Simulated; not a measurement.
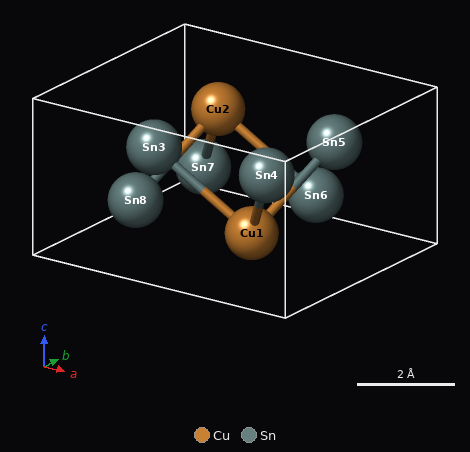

*The starting structure (ball-and-stick view of the cell of the calculation, seen slightly off an axis; atoms are numbered from 1 in the order of the input). An atom can appear more than once, as a periodic image.*

# Geometry relaxation, with input and output: CuSn3 (part 1 of 2)

- system: CuSn3 (P6₃/mmc, 8 atoms in the cell)
- method: DFT PBE, scalar-relativistic, plane waves, PAW, no spin polarisation

The structure derives from a Materials Project entry. Figures and captions count atoms from 1; the log counts them from 0 in places.

### The input
```yaml
crystal:
  lattice:
    - [8.4937751079, 0.0, 0.0]
    - [-4.2468875539, 7.3558250175, 0.0]
    - [0.0, 0.0, 3.3214628731]
  atoms:
    - { symbol: Cu, position: [0.6666666667, 0.3333333333, 0.25] }
    - { symbol: Cu, position: [0.3333333333, 0.6666666667, 0.75] }
    - { symbol: Sn, position: [0.3693412401, 0.18467062, 0.75] }
    - { symbol: Sn, position: [0.81532938, 0.18467062, 0.75] }
    - { symbol: Sn, position: [0.81532938, 0.6306587599, 0.75] }
    - { symbol: Sn, position: [0.6306587599, 0.81532938, 0.25] }
    - { symbol: Sn, position: [0.18467062, 0.81532938, 0.25] }
    - { symbol: Sn, position: [0.18467062, 0.3693412401, 0.25] }
basis:
  ecutwfc: 420
kpoints:
  mp_grid: { grid: [6, 6, 10] }
hamiltonian:
  xc: pbe
scf:
  occupations: { method: gaussian, width: 0.1 }
output:
  forces: true
  stress: true
  eigenvalues: true
relax:
  adjacent_minimum: "off"
  f_tol: 0.005
  max_steps: 80
  cell: { stress_tol: 0.05 }
```

Command:
```bash
dft run input.yaml --threads 2 --pin off --max-ram 5120MiB --backend cpu --events-out ev --progress --plain --runs-dir out
```

### The program's output
```
Engine: dft, x86_64-unknown-linux-gnu
Pseudopotentials: kind: paw
Pseudopotential: Cu, paw, valence charge 19, recommended cutoff 420 eV (normal), Cu.paw
Pseudopotential: Sn, paw, valence charge 14, recommended cutoff 420 eV (normal), Sn.paw
Functional definition: PBE
  parameter kappa = 0.804
  parameter beta = 0.06672455060314922
  exchange = pbe_x(kappa = kappa, mu = beta*pi^2/3)
  correlation = pbe_c(beta = beta)
Crystal: 8 atoms, lattice volume = 207.521 Å³
Basis set: ecut = 420 eV, 4025 PW (Γ), exchange–correlation on 120×120×48 points (8 copies of the dense FFT grid, shifted against one another)
Bands: 74, of which v1, the nominal top of the filled ones, is band 61 counted from 1 (60 counted from 0)
Symmetry: 24 space group operations
Space group: P63/mmc (ITA 194), of the structure as read, at distance tolerance 5.9e-5 Å
k-points: 42 of 360
Non-local potential: Cu, projectors of the file, l = 0: 3, l = 1: 2, l = 2: 3, l = 3: 1
Non-local potential: Sn, projectors of the file, l = 0: 2, l = 1: 2, l = 2: 2, l = 3: 2
PAW form: soft (Blöchl's): semilocal exchange-correlation on the pseudo side does not see the compensation charge
PAW one-centre angular grid: Cu, 590 points (default); XC on 64 Gauss nodes
PAW one-centre angular grid: Sn, 590 points (default); XC on 64 Gauss nodes
Initial density: superposition of atomic densities (neutral atoms: chi_scale 0, normalization atom), corrected by the library's trained network
Initial wavefunctions: pseudopotential atomic-orbital guess
Functional: x = pbe(κ = 0.804, μ = 0.2195149727645171), c = pbe(β = 0.06672455060314922)
SCF iter   1: F=—  HF=-49394.504618 eV  |F-HF|=—  |Δ(HF+E_count)|=         —  Δρ=2.07e-3  dr2=8.83e-3  ethr=1.77e-3  ⟨swp⟩=6.7  Hψ=12302  notcnv=0  defer=29
preconditioner: auto → LDOS  [metal: Δε(μ)=0.019 eV  Ē_g=16.966 eV  σ=0.100 eV  W_gap=0.11  n_scr=56 (ndim 8)  ℏωp=26.5 eV  f_vac=0.030  D(μ)=4.07/eV (n_scr^D=18)  β→1.0]
SCF iter   2: F=—  HF=-49394.507488 eV  |F-HF|=—  |Δ(HF+E_count)|=   2.87e-3  Δρ=3.04e-3  dr2=1.13e-2  ethr=7.24e-6  ⟨swp⟩=2.0  Hψ=6179  notcnv=0  defer=40
SCF iter   3: F=—  HF=-49394.506525 eV  |F-HF|=—  |Δ(HF+E_count)|=   9.63e-4  Δρ=2.34e-3  dr2=6.77e-3  ethr=7.24e-6  ⟨swp⟩=2.0  Hψ=5439  notcnv=0  defer=40
SCF iter   4: F=—  HF=-49394.505465 eV  |F-HF|=—  |Δ(HF+E_count)|=   1.06e-3  Δρ=9.72e-4  dr2=1.20e-3  ethr=5.55e-6  ⟨swp⟩=2.0  Hψ=3301  notcnv=0  defer=40
SCF iter   5: F=—  HF=-49394.505204 eV  |F-HF|=—  |Δ(HF+E_count)|=   2.61e-4  Δρ=1.83e-4  dr2=4.23e-5  ethr=9.85e-7  ⟨swp⟩=2.0  Hψ=3439  notcnv=0  defer=40
SCF iter   6: F=—  HF=-49394.505115 eV  |F-HF|=—  |Δ(HF+E_count)|=   8.91e-5  Δρ=8.75e-6  dr2=2.32e-7  ethr=3.47e-8  ⟨swp⟩=2.2  Hψ=5331  notcnv=0  defer=40
SCF iter   7: F=-49394.505115 eV  HF=-49394.505115 eV  |F-HF|=6.44e-8  |Δ(HF+E_count)|=   7.26e-8  Δρ=5.69e-6  dr2=5.95e-8  ethr=8.20e-11  ⟨swp⟩=10.4  Hψ=13132  notcnv=0
SCF 1 converged in 7 iterations: F = -49394.505115 eV  dr2 = 5.95e-8
  greatest PAW one-centre occupation: 1.000 electrons in one spin orbital (limit 2), on the Cu atom at site 1 (counted from 0), in its partial waves of l = 0
relax step   1: F+E_penalty+E_count = -49394.50511485 eV  Δ(F+E_penalty+E_count) = +0.000e0 eV  max|allowed force component| = 1.356e-1 eV/Å  Δτ_max = 0.0000 Å  P = -0.060 GPa  Ω = 207.521 Å³  (7 SCF iters, dr2 threshold 1.00e-7 eV, accepted)
Crystal: 8 atoms, lattice volume = 210.981 Å³
Basis set: ecut = 420 eV, 4109 PW (Γ), exchange–correlation on 120×120×48 points (8 copies of the dense FFT grid, shifted against one another)
Initial density: handed on by an earlier stage of this run
Initial wavefunctions: those handed on with the density
iter 1 solved again at ethr=6.67e-6 eV; its pass at ethr=3.10e-3 eV (dr2=8.14e-3 eV) is discarded
SCF iter   1: F=—  HF=-49394.521829 eV  |F-HF|=—  |Δ(HF+E_count)|=         —  Δρ=1.78e-3  dr2=7.96e-3  ethr=6.67e-6  ⟨swp⟩=2.3  Hψ=16100  notcnv=0
preconditioner: auto → LDOS  [metal: Δε(μ)=0.023 eV  Ē_g=16.950 eV  σ=0.100 eV  W_gap=0.13  n_scr=56 (ndim 8)  ℏωp=26.3 eV  f_vac=0.037  D(μ)=4.26/eV (n_scr^D=20)  β→1.0]
SCF iter   2: F=—  HF=-49394.520836 eV  |F-HF|=—  |Δ(HF+E_count)|=   9.93e-4  Δρ=4.47e-4  dr2=3.09e-4  ethr=6.53e-6  ⟨swp⟩=2.0  Hψ=3588  notcnv=0
SCF iter   3: F=—  HF=-49394.520844 eV  |F-HF|=—  |Δ(HF+E_count)|=   7.40e-6  Δρ=5.72e-4  dr2=3.87e-4  ethr=2.53e-7  ⟨swp⟩=2.0  Hψ=5674  notcnv=0
SCF iter   4: F=—  HF=-49394.520805 eV  |F-HF|=—  |Δ(HF+E_count)|=   3.88e-5  Δρ=4.33e-4  dr2=2.47e-4  ethr=2.53e-7  ⟨swp⟩=2.0  Hψ=5672  notcnv=0
SCF iter   5: F=—  HF=-49394.520764 eV  |F-HF|=—  |Δ(HF+E_count)|=   4.09e-5  Δρ=1.77e-4  dr2=4.25e-5  ethr=2.03e-7  ⟨swp⟩=2.0  Hψ=3505  notcnv=0
SCF iter   6: F=—  HF=-49394.520756 eV  |F-HF|=—  |Δ(HF+E_count)|=   7.97e-6  Δρ=3.96e-5  dr2=2.06e-6  ethr=3.48e-8  ⟨swp⟩=2.0  Hψ=3600  notcnv=0
SCF iter   7: F=-49394.520756 eV  HF=-49394.520756 eV  |F-HF|=2.66e-9  |Δ(HF+E_count)|=   3.07e-7  Δρ=3.61e-6  dr2=2.03e-8  ethr=6.56e-10  ⟨swp⟩=6.6  Hψ=11884  notcnv=0
the search or the solves at the SCF's close seem to have found levels that the self-consistency loop had missed (the run counts 1). By its estimate they hold under 1e-12 electrons; where the run keeps them, the occupations were computed again with them
SCF 2 converged in 7 iterations: F = -49394.520756 eV  dr2 = 2.03e-8
relax step   2: F+E_penalty+E_count = -49394.52075556 eV  Δ(F+E_penalty+E_count) = -1.564e-2 eV  max|allowed force component| = 7.367e-2 eV/Å  Δτ_max = 0.0431 Å  P = -0.268 GPa  Ω = 210.981 Å³  energy of the carried Pulay correction = -8.812e-4 eV  (7 SCF iters, dr2 threshold 8.00e-7 eV, accepted)
Crystal: 8 atoms, lattice volume = 209.346 Å³
Basis set: ecut = 420 eV, 4097 PW (Γ), exchange–correlation on 120×120×48 points (8 copies of the dense FFT grid, shifted against one another)
iter 1 solved again at ethr=1.54e-6 eV; its pass at ethr=3.10e-3 eV (dr2=1.87e-3 eV) is discarded
SCF iter   1: F=—  HF=-49394.528731 eV  |F-HF|=—  |Δ(HF+E_count)|=         —  Δρ=8.36e-4  dr2=1.70e-3  ethr=1.54e-6  ⟨swp⟩=2.1  Hψ=15298  notcnv=0
preconditioner: auto → LDOS  [metal: Δε(μ)=0.005 eV  Ē_g=16.967 eV  σ=0.100 eV  W_gap=0.03  n_scr=56 (ndim 8)  ℏωp=26.4 eV  f_vac=0.035  D(μ)=4.10/eV (n_scr^D=18)  β→1.0]
SCF iter   2: F=—  HF=-49394.528716 eV  |F-HF|=—  |Δ(HF+E_count)|=   1.47e-5  Δρ=9.11e-4  dr2=1.00e-3  ethr=1.39e-6  ⟨swp⟩=2.0  Hψ=3842  notcnv=0
SCF iter   3: F=—  HF=-49394.528709 eV  |F-HF|=—  |Δ(HF+E_count)|=   7.11e-6  Δρ=8.16e-4  dr2=8.48e-4  ethr=8.20e-7  ⟨swp⟩=2.0  Hψ=5671  notcnv=0
SCF iter   4: F=—  HF=-49394.528546 eV  |F-HF|=—  |Δ(HF+E_count)|=   1.63e-4  Δρ=1.97e-4  dr2=4.73e-5  ethr=6.95e-7  ⟨swp⟩=2.0  Hψ=3600  notcnv=0
SCF iter   5: F=—  HF=-49394.528454 eV  |F-HF|=—  |Δ(HF+E_count)|=   9.23e-5  Δρ=2.78e-5  dr2=9.82e-7  ethr=3.87e-8  ⟨swp⟩=2.0  Hψ=3622  notcnv=0
SCF iter   6: F=-49394.528453 eV  HF=-49394.528453 eV  |F-HF|=3.97e-8  |Δ(HF+E_count)|=   4.95e-8  Δρ=5.82e-6  dr2=6.16e-8  ethr=6.23e-10  ⟨swp⟩=6.4  Hψ=11216  notcnv=0
SCF 3 converged in 6 iterations: F = -49394.528453 eV  dr2 = 6.16e-8
relax step   3: F+E_penalty+E_count = -49394.52845344 eV  Δ(F+E_penalty+E_count) = -7.698e-3 eV  max|allowed force component| = 2.260e-2 eV/Å  Δτ_max = 0.0134 Å  P = +0.032 GPa  Ω = 209.346 Å³  energy of the carried Pulay correction = -4.667e-4 eV  (6 SCF iters, dr2 threshold 7.60e-7 eV, accepted)
Crystal: 8 atoms, lattice volume = 209.142 Å³
Basis set: ecut = 420 eV, 4133 PW (Γ), exchange–correlation on 120×120×48 points (8 copies of the dense FFT grid, shifted against one another)
iter 1 solved again at ethr=5.20e-7 eV; its pass at ethr=3.10e-3 eV (dr2=6.34e-4 eV) is discarded
SCF iter   1: F=—  HF=-49394.532014 eV  |F-HF|=—  |Δ(HF+E_count)|=         —  Δρ=6.30e-4  dr2=6.20e-4  ethr=5.20e-7  ⟨swp⟩=2.3  Hψ=16567  notcnv=0
preconditioner: auto → LDOS  [metal: Δε(μ)=0.013 eV  Ē_g=16.984 eV  σ=0.100 eV  W_gap=0.07  n_scr=56 (ndim 8)  ℏωp=26.4 eV  f_vac=0.038  D(μ)=3.96/eV (n_scr^D=18)  β→1.0]
SCF iter   2: F=—  HF=-49394.532054 eV  |F-HF|=—  |Δ(HF+E_count)|=   4.01e-5  Δρ=5.54e-4  dr2=3.69e-4  ethr=5.09e-7  ⟨swp⟩=2.0  Hψ=5672  notcnv=0
SCF iter   3: F=—  HF=-49394.532108 eV  |F-HF|=—  |Δ(HF+E_count)|=   5.41e-5  Δρ=6.86e-4  dr2=5.82e-4  ethr=3.02e-7  ⟨swp⟩=2.0  Hψ=5673  notcnv=0
SCF iter   4: F=—  HF=-49394.531993 eV  |F-HF|=—  |Δ(HF+E_count)|=   1.15e-4  Δρ=5.44e-5  dr2=5.04e-6  ethr=3.02e-7  ⟨swp⟩=2.0  Hψ=5529  notcnv=0
SCF iter   5: F=—  HF=-49394.531884 eV  |F-HF|=—  |Δ(HF+E_count)|=   1.10e-4  Δρ=9.61e-6  dr2=3.06e-7  ethr=4.13e-9  ⟨swp⟩=3.0  Hψ=5965  notcnv=0
SCF iter   6: F=-49394.531884 eV  HF=-49394.531884 eV  |F-HF|=2.56e-8  |Δ(HF+E_count)|=   2.52e-8  Δρ=4.04e-6  dr2=3.14e-8  ethr=1.03e-10  ⟨swp⟩=6.5  Hψ=12243  notcnv=0
the search or the solves at the SCF's close seem to have found levels that the self-consistency loop had missed (the run counts 1). By its estimate they hold under 1e-12 electrons; where the run keeps them, the occupations were computed again with them
SCF 4 converged in 6 iterations: F = -49394.531884 eV  dr2 = 3.14e-8
relax step   4: F+E_penalty+E_count = -49394.53188351 eV  Δ(F+E_penalty+E_count) = -3.430e-3 eV  max|allowed force component| = 9.977e-3 eV/Å  Δτ_max = 0.0082 Å  P = +0.187 GPa  Ω = 209.142 Å³  energy of the carried Pulay correction = -4.147e-4 eV  (6 SCF iters, dr2 threshold 1.25e-7 eV, accepted)
Crystal: 8 atoms, lattice volume = 210.933 Å³
Basis set: ecut = 420 eV, 4169 PW (Γ), exchange–correlation on 120×120×48 points (8 copies of the dense FFT grid, shifted against one another)
iter 1 solved again at ethr=2.55e-6 eV; its pass at ethr=3.10e-3 eV (dr2=3.11e-3 eV) is discarded
SCF iter   1: F=—  HF=-49394.532643 eV  |F-HF|=—  |Δ(HF+E_count)|=         —  Δρ=1.32e-3  dr2=2.86e-3  ethr=2.55e-6  ⟨swp⟩=1.8  Hψ=14319  notcnv=0
preconditioner: auto → LDOS  [metal: Δε(μ)=0.016 eV  Ē_g=16.962 eV  σ=0.100 eV  W_gap=0.09  n_scr=56 (ndim 8)  ℏωp=26.3 eV  f_vac=0.041  D(μ)=3.85/eV (n_scr^D=18)  β→1.0]
SCF iter   2: F=—  HF=-49394.533610 eV  |F-HF|=—  |Δ(HF+E_count)|=   9.66e-4  Δρ=2.40e-3  dr2=6.99e-3  ethr=2.35e-6  ⟨swp⟩=2.1  Hψ=5676  notcnv=0  recentre
SCF iter   3: F=—  HF=-49394.532285 eV  |F-HF|=—  |Δ(HF+E_count)|=   1.32e-3  Δρ=4.58e-4  dr2=3.42e-4  ethr=2.35e-6  ⟨swp⟩=2.0  Hψ=5670  notcnv=0
SCF iter   4: F=—  HF=-49394.532226 eV  |F-HF|=—  |Δ(HF+E_count)|=   5.90e-5  Δρ=3.87e-5  dr2=1.92e-6  ethr=2.80e-7  ⟨swp⟩=2.0  Hψ=3652  notcnv=0
SCF iter   5: F=—  HF=-49394.532140 eV  |F-HF|=—  |Δ(HF+E_count)|=   8.53e-5  Δρ=1.94e-5  dr2=7.12e-7  ethr=1.57e-9  ⟨swp⟩=2.0  Hψ=5089  notcnv=0
SCF iter   6: F=-49394.532140 eV  HF=-49394.532140 eV  |F-HF|=7.89e-8  |Δ(HF+E_count)|=   1.81e-7  Δρ=5.44e-6  dr2=8.16e-8  ethr=8.88e-11  ⟨swp⟩=4.0  Hψ=14240  notcnv=0
SCF 5 converged in 6 iterations: F = -49394.532140 eV  dr2 = 8.16e-8
relax step   5: F+E_penalty+E_count = -49394.53214003 eV  Δ(F+E_penalty+E_count) = -2.565e-4 eV  max|allowed force component| = 1.460e-2 eV/Å  Δτ_max = 0.0015 Å  P = -0.161 GPa  Ω = 210.933 Å³  energy of the carried Pulay correction = -8.689e-4 eV  (6 SCF iters, dr2 threshold 1.08e-7 eV, accepted)
Crystal: 8 atoms, lattice volume = 210.435 Å³
Basis set: ecut = 420 eV, 4145 PW (Γ), exchange–correlation on 120×120×48 points (8 copies of the dense FFT grid, shifted against one another)
iter 1 solved again at ethr=2.76e-7 eV; its pass at ethr=3.10e-3 eV (dr2=3.36e-4 eV) is discarded
SCF iter   1: F=—  HF=-49394.532892 eV  |F-HF|=—  |Δ(HF+E_count)|=         —  Δρ=4.70e-4  dr2=3.51e-4  ethr=2.76e-7  ⟨swp⟩=3.0  Hψ=14092  notcnv=0
preconditioner: auto → LDOS  [metal: Δε(μ)=0.001 eV  Ē_g=16.968 eV  σ=0.100 eV  W_gap=0.00  n_scr=56 (ndim 8)  ℏωp=26.4 eV  f_vac=0.041  D(μ)=3.71/eV (n_scr^D=18)  β→1.0]
SCF iter   2: F=—  HF=-49394.533027 eV  |F-HF|=—  |Δ(HF+E_count)|=   1.35e-4  Δρ=8.63e-4  dr2=9.00e-4  ethr=2.76e-7  ⟨swp⟩=2.6  Hψ=5714  notcnv=0  recentre
SCF iter   3: F=—  HF=-49394.532869 eV  |F-HF|=—  |Δ(HF+E_count)|=   1.58e-4  Δρ=2.06e-4  dr2=6.52e-5  ethr=2.76e-7  ⟨swp⟩=2.0  Hψ=5669  notcnv=0
SCF iter   4: F=—  HF=-49394.532749 eV  |F-HF|=—  |Δ(HF+E_count)|=   1.20e-4  Δρ=1.85e-5  dr2=4.52e-7  ethr=5.34e-8  ⟨swp⟩=2.0  Hψ=3633  notcnv=0
SCF iter   5: F=—  HF=-49394.532749 eV  |F-HF|=—  |Δ(HF+E_count)|=   2.15e-7  Δρ=1.55e-5  dr2=5.23e-7  ethr=1.23e-10  ⟨swp⟩=7.1  Hψ=14325  notcnv=0
SCF iter   6: F=-49394.532749 eV  HF=-49394.532749 eV  |F-HF|=6.60e-8  |Δ(HF+E_count)|=   8.52e-8  Δρ=5.30e-6  dr2=4.81e-8  ethr=1.23e-10  ⟨swp⟩=3.2  Hψ=11321  notcnv=0
SCF 6 converged in 6 iterations: F = -49394.532749 eV  dr2 = 4.81e-8
relax step   6: F+E_penalty+E_count = -49394.53274918 eV  Δ(F+E_penalty+E_count) = -6.091e-4 eV  max|allowed force component| = 1.614e-3 eV/Å  Δτ_max = 0.0015 Å  P = +0.009 GPa  Ω = 210.435 Å³  energy of the carried Pulay correction = -7.431e-4 eV  (6 SCF iters, dr2 threshold 1.51e-7 eV, accepted)
Initial wavefunctions: pseudopotential atomic-orbital guess (no wavefunctions were taken with the density)
iter 1 solved again at ethr=8.03e-8 eV; its pass at ethr=3.10e-3 eV (dr2=9.80e-5 eV) is discarded
SCF iter   1: F=—  HF=-49394.530710 eV  |F-HF|=—  |Δ(HF+E_count)|=         —  Δρ=2.79e-4  dr2=4.60e-6  ethr=8.03e-8  ⟨swp⟩=3.7  Hψ=20889  notcnv=0
preconditioner: auto → LDOS  [metal: Δε(μ)=0.001 eV  Ē_g=16.969 eV  σ=0.100 eV  W_gap=0.00  n_scr=56 (ndim 8)  ℏωp=26.4 eV  f_vac=0.041  D(μ)=3.70/eV (n_scr^D=18)  β→1.0]
SCF iter   2: F=—  HF=-49394.533508 eV  |F-HF|=—  |Δ(HF+E_count)|=   2.80e-3  Δρ=3.18e-5  dr2=2.11e-6  ethr=3.77e-9  ⟨swp⟩=2.7  Hψ=4154  notcnv=0
SCF iter   3: F=—  HF=-49394.533508 eV  |F-HF|=—  |Δ(HF+E_count)|=   3.33e-8  Δρ=4.06e-5  dr2=1.99e-6  ethr=1.73e-9  ⟨swp⟩=2.0  Hψ=5669  notcnv=0
SCF iter   4: F=—  HF=-49394.533508 eV  |F-HF|=—  |Δ(HF+E_count)|=   9.48e-8  Δρ=5.19e-6  dr2=4.68e-8  ethr=1.63e-9  ⟨swp⟩=2.0  Hψ=3662  notcnv=0
SCF iter   5: F=—  HF=-49394.533508 eV  |F-HF|=—  |Δ(HF+E_count)|=   1.09e-8  Δρ=3.77e-6  dr2=2.27e-8  ethr=3.83e-11  ⟨swp⟩=2.0  Hψ=5334  notcnv=0
SCF iter   6: F=—  HF=-49394.533508 eV  |F-HF|=—  |Δ(HF+E_count)|=   4.13e-9  Δρ=1.25e-6  dr2=2.24e-9  ethr=1.86e-11  ⟨swp⟩=3.0  Hψ=5633  notcnv=0
SCF iter   7: F=-49394.533508 eV  HF=-49394.533508 eV  |F-HF|=1.46e-11  |Δ(HF+E_count)|=  1.46e-10  Δρ=1.25e-7  dr2=3.53e-11  ethr=1.00e-12  ⟨swp⟩=4.2  Hψ=12770  notcnv=0
SCF 7 converged in 7 iterations: F = -49394.533508 eV  dr2 = 3.53e-11
relax step   7: F+E_penalty+E_count = -49394.53350796 eV  Δ(F+E_penalty+E_count) = -7.588e-4 eV  max|allowed force component| = 1.473e-3 eV/Å  Δτ_max = 0.0000 Å  P = +0.009 GPa  Ω = 210.435 Å³  stress off target by 1.24e-2 GPa  SCF on the basis re-selected at this cell (its energy is not comparable with the rows above)  (7 SCF iters)
```

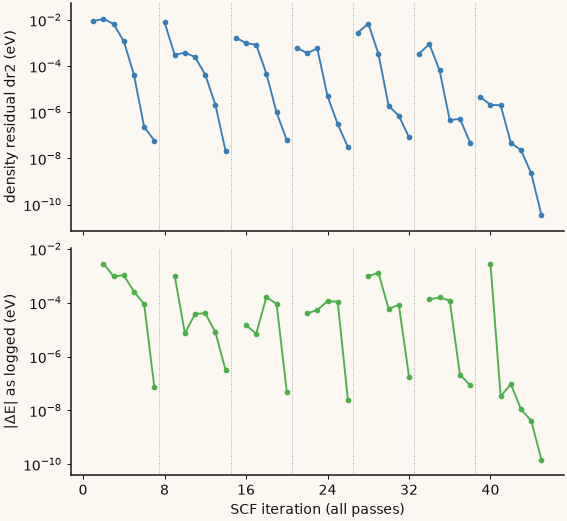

*Convergence of the self-consistent field: density residual dr2 and size of the energy change against the SCF iteration. The dotted lines part the SCF passes of the relaxation: geometry steps, rejected trials and re-solves on a re-selected basis.*

The 7 passes take 6 to 7 iterations each, 45 in all.

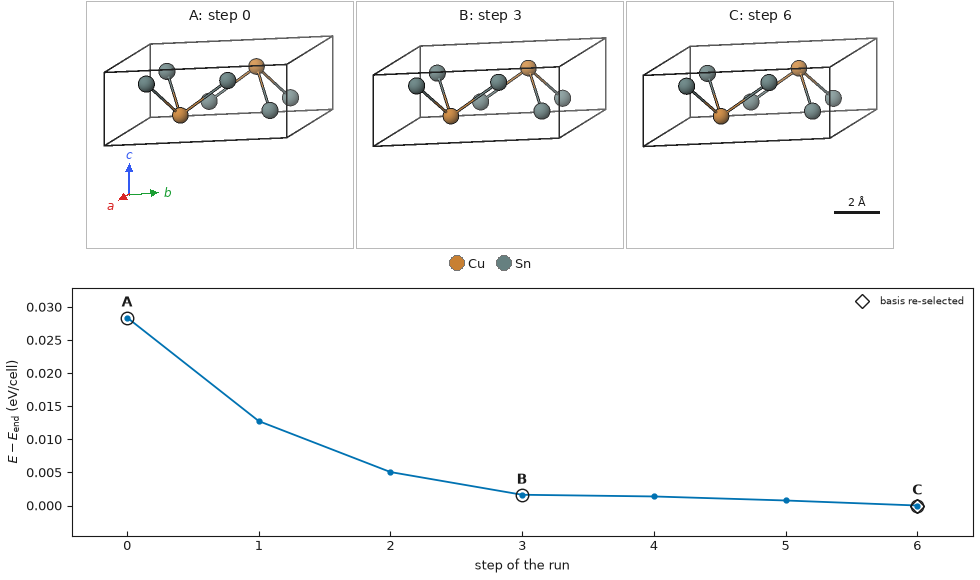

*Frames of the relaxation (ball-and-stick view of the cell of the calculation, seen slightly off an axis) above the curves, on which the letters mark them (the first geometry is step 0 here and step 1 in the log).*

Timing: the PBE cell relaxation behind this (8 atoms in its input) took 3.2 min of wall time on 2 threads of Intel Xeon at 2.7 GHz, with a peak memory of 0.89 GiB. The host was shared with other jobs. The program was a development build.
